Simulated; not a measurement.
# The substitutional impurity K_Al in Al2O3 (R-3c) at charge 0, part 2 of 2

One charge state (0) of a substitutional impurity in Al2O3 (R-3c), run in a cell of 80 host atoms with 1 Al taken out and 1 K put in.

Plane-wave PAW DFT, PBEsol; relaxation and single points of a defect supercell.

So far: Set-up; Relaxing the atoms, PBEsol.

## (3) Single point

Level of this step: plane-wave PAW DFT, PBEsol; single point of a neutral defect supercell on the structure relaxed with PBEsol; PAW set soft_1.

Defect states can disperse in a cell of this size, so the energy is taken again at a 2×2×2 shifted mesh, on the relaxed structure. This run also reports how far each state near the gap is spread.

The sampling is now a 2×2×2 shifted mesh.

q0.point/input.yaml

```yaml
crystal:
  checkpoint: "../q0.relax.run"
  host: checkpoint
basis:
  ecutwfc: 420
  xc_grid: 2
hamiltonian:
  xc: pbesol
  pseudopotentials: { kind: paw, paw: { folder: soft_1 }, xc_functional: pbe }
kpoints:
  mp_grid: { grid: [2, 2, 2], shift: [0.5, 0.5, 0.5] }
scf:
  occupations: { method: fermi_dirac, width: 0.01 }
  max_iter: 60
output:
  forces: true
  eigenvalues: true
  charged_corrections:
    epsilon: [3.29, 3.29, 3.26]
    static_epsilon: [9.66, 9.66, 11.75]
    defect_position: [0.426023, 0.426023, 0.426023]
  eigenstates: { localisation: true }
  populations: true
  band_densities: [{ bands: [v1, v1] }, { bands: [c1, c1] }]
  write_density: true
  write_potential: true
  volumetric_format: npy
checkpoint:
  read: "../q0.relax.run"
  write: "../q0.point.run"
  compress: false
  write_wavefunctions: false
  write_every: 100000
```

On the command line:

```bash
> dft run input.yaml --threads 4 --pin off --max-ram 7536MiB --backend cpu --events-out ev --progress --plain --runs-dir out
```

Numbers of over 12 decimals in the logs are rounded to 6 here.

What it wrote:

```text
[...]
crystal.checkpoint: the structure is that of <dir>, a `relax` run, at its step 8: its result, under pbesol at a charge of 0 e; 80 atoms read, 0 with a starting moment; crystal.structure_sha256 for this input is
[...]
Crystal: 80 atoms, lattice volume = 684.717 Å³
Basis set: ecut = 420 eV, 13355 PW (Γ), exchange–correlation on 144×144×144 points (8 copies of the dense FFT grid, shifted against one another)
Bands: 275, of which v1, the nominal top of the filled ones, is band 195 counted from 1 (194 counted from 0)
Symmetry: 1 space group operations
[...]
k-points: 4 of 8 (time reversal used)
[...]
Stability of the state it starts from, as read at its close in the unpolarized treatment: not read negative (Ritz values of 1 − χ₀K, real part plus size of imaginary part, from 1.2 to 1.4, by its mixing steps under no symmetry)
[...]
iter 1 solved again at ethr=4.74e-6 eV; its pass at ethr=3.10e-3 eV (dr2=1.85e-2 eV) is discarded
[...]
SCF iter   7: F=-44811.454933 eV  HF=-44811.454933 eV  |F-HF|=8.07e-8  |Δ(HF+E_count)|=   2.27e-8  Δρ=2.89e-6  dr2=8.92e-8  ethr=2.56e-11  ⟨swp⟩=15.0  Hψ=6754  notcnv=0
SCF 1 converged in 7 iterations: F = -44811.454933 eV  dr2 = 8.92e-8
[...]
SCF converged after 7 iterations
Free energy (F): -44811.454933 eV
[...]
Internal energy: -44811.445070 eV  (E = F + TS)
E sigma→0 (E₀):  -44811.450002 eV
Entropy (-TS):   -0.009862 eV (-0.123 meV/atom)
Fermi energy:    8.008779 eV
[...]
--- Forces (eV/Å), atoms counted from 1 ---
  atom   1  Al     0.00153400    -0.00045088     0.01853184
  atom   2  K      0.00217219     0.00286919     0.04399965
  [... 15 atoms left out ...]
  atom  18  O     -0.01687646    -0.01219270     0.00489287
  [... 1 atom left out ...]
  atom  20  O     -0.04719246     0.04463135    -0.04105472
  [... 4 atoms left out ...]
  atom  25  O     -0.00343612     0.01987702     0.00723954
  atom  26  O      0.05738245     0.01618397    -0.04355270
  [... 6 atoms left out ...]
  atom  33  Al     0.00399913     0.01859691    -0.01706640
  [... 13 atoms left out ...]
  atom  47  O      0.01791916    -0.00613966     0.00664358
  [... 1 atom left out ...]
  atom  49  O     -0.00923776    -0.06426683    -0.04308008
  [... 13 atoms left out ...]
  atom  63  Al     0.01806024    -0.01323042    -0.01960915
  [... 17 atoms left out ...]
  max |Σ_I F_I| component: 1.27e-4 eV/Å
--- Band table (eV) ---
[...]
[... further k-points left out ...]
--- Löwdin populations: 80 sites ---
  site symbol       q [e]
     0     Al      1.7710
     1      K      7.9949
  [... 15 atoms left out ...]
    17      O      6.7911
  [... 1 atom left out ...]
    19      O      6.7207
  [... 4 atoms left out ...]
    24      O      6.7911
    25      O      6.7213
  [... 6 atoms left out ...]
    32     Al      1.7549
  [... 13 atoms left out ...]
    46      O      6.7910
  [... 1 atom left out ...]
    48      O      6.7218
  [... 13 atoms left out ...]
    62     Al      1.7549
  [... 17 atoms left out ...]
  spilling = 0.007975 (of n_electrons = 390.000000)
--- Band densities, each state counted as filled ---
  window                                       electrons  max residual (eV)  cut levels
  bands: [v1, v1]                               2.000000             2.4e-7           0
  bands: [c1, c1]                               2.000000             4.2e-6           0
```

The job ended after 75 s (4 threads of Arm Neoverse V1, shared host; peak memory 3.6 GiB; 4.6 min of CPU time).

Under PBEsol at a 2×2×2 shifted mesh the largest force component on this structure is 0.08 eV/Å.

From eigenstates.tsv, first k-point; energies on the run's zero. The participation number counts the atoms that a state is spread over, of 80; bands count from 0.

```tsv
spin	band	energy (eV)	occupation	participation	largest share on	share
both	188	7.399	2.00	20.4	O49	0.11
both	189	7.424	2.00	43.2	O6	0.04
both	190	7.442	2.00	33.7	O9	0.06
both	191	7.644	2.00	19.0	O25	0.12
both	192	7.713	2.00	14.1	O25	0.14
both	193	7.766	2.00	10.3	O18	0.17
both	194	8.052	0.03	12.1	O49	0.14
both	195	8.090	0.00	12.9	O20	0.13
both	196	14.040	0.00	77.3	O38	0.02
both	197	15.499	0.00	77.3	O29	0.02
both	198	16.435	0.00	64.2	O57	0.03
```

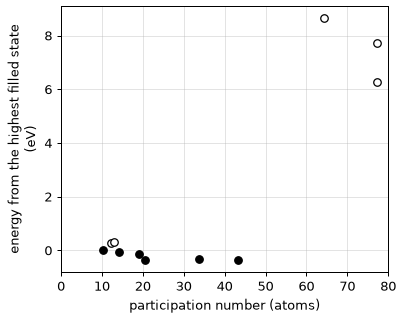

States next to the filling edge at the first k-point: energy against spread. Filled marks are occupied, open marks empty.

Löwdin populations of the atoms near the centre, and their excess over far atoms of the same element, which can also hold differences between inequivalent host sites (the log counts sites from 0):

```tsv
atom	distance from the centre (Å)	electrons	excess
K2	0.47	7.995	-
O25	2.11	6.791	0.019
O47	2.11	6.791	0.019
O18	2.11	6.791	0.019
O26	2.29	6.721	-0.051
O49	2.29	6.722	-0.050
O20	2.29	6.721	-0.051
Al1	2.53	1.771	0.028
```

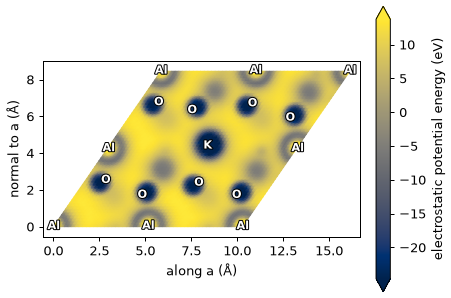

Electrostatic potential energy in the ac plane at fractional y = 0.426, through the centre, with atoms of K and O and Al within 0.45 Å of it. With pseudopotentials it is smooth inside the atoms' cores, unlike the true potential.

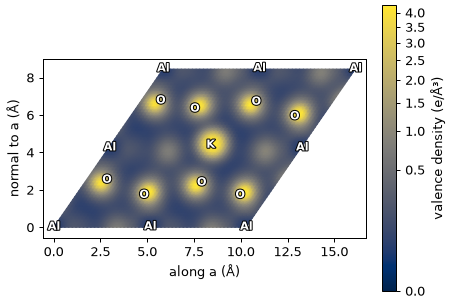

Valence density in the ac plane at fractional y = 0.426, through the centre, with atoms of K and O and Al within 0.45 Å of it. It is the smooth field of the valence electrons, not physical close to the nuclei. The colour scale is stretched toward low values.

From the caveats of place-levels on the PBEsol run of this state at a 2×2×2 shifted mesh, each cut to its opening words:

- charge 0: its alignment with the host at atomic sites is doubtful: the mean over the far sites moves by -0.0853 eV from their farther parts to their nearer, more than [...]
- charge 0: its displacements don't fall off away from the defect: farther atoms stand 0.023 Å off the host's places

## (4) Results

```yaml
charge: 0
total_moment: none, the run has no spin polarisation
energy_over_the_lowest_state_of_this_charge_uncorrected: 0.18 eV
energy_gained_in_the_first_finished_relaxation_of_this_state_as_set_up: 8.29 eV, from the randomly displaced start
largest_displacement_from_the_ideal_sites: 0.47 Å
neighbours_of_k2: O 2.15, O 2.15, O 2.15, O 2.45, O 2.46, O 2.46 Å
move_of_k2_off_its_site: 0.47 Å
states_at_the_filling_edge: filled in part
```

At charge 0 the cell relaxes by 8.29 eV from its start (a figure that depends in part on that start) in its first finished relaxation; after the last one (PBEsol) atoms stand up to 0.47 Å from the ideal sites. place-levels (PBEsol) holds charge 0 at 2 μB (lowest) and 0 μB (0.18 eV over the lowest), and puts (+1/0) at 0.21 eV and (0/−1) at 0.96 eV above the valence top, with a gap of 6.04 eV. Another run of this charge, with another spin or start, lies 0.18 eV lower under PBEsol at a 2×2×2 shifted mesh, a margin that sampling or further relaxation can turn. The energy fell by 8.289 eV from the randomly displaced start; against the sites as typed, K2 ends farthest off, by 0.47 Å, once the mean shift is taken out. Under PBEsol at a 2×2×2 shifted mesh, some levels at the filling edge are filled in part, under a smearing of 0.01 eV. Keep in mind: PBEsol makes the gap too small and tends to spread out bound carriers.

[Logs are printed without paths, hosts, clocks, repeated set-up lines and the standing remarks that a program may print on its own settings, such as how far it seeks lower states.]

[Hosts, paths, dates, database ids (printed as entryN), source tags and the programs' standing remarks are cut or masked in the printed files.]

[A defect's name tells the site on which it was built; relaxed atoms can leave that site.]

[For some hosts the program warned that the k-mesh of the response run may be too coarse for force constants and the static dielectric constant; such warnings are not shown here.]
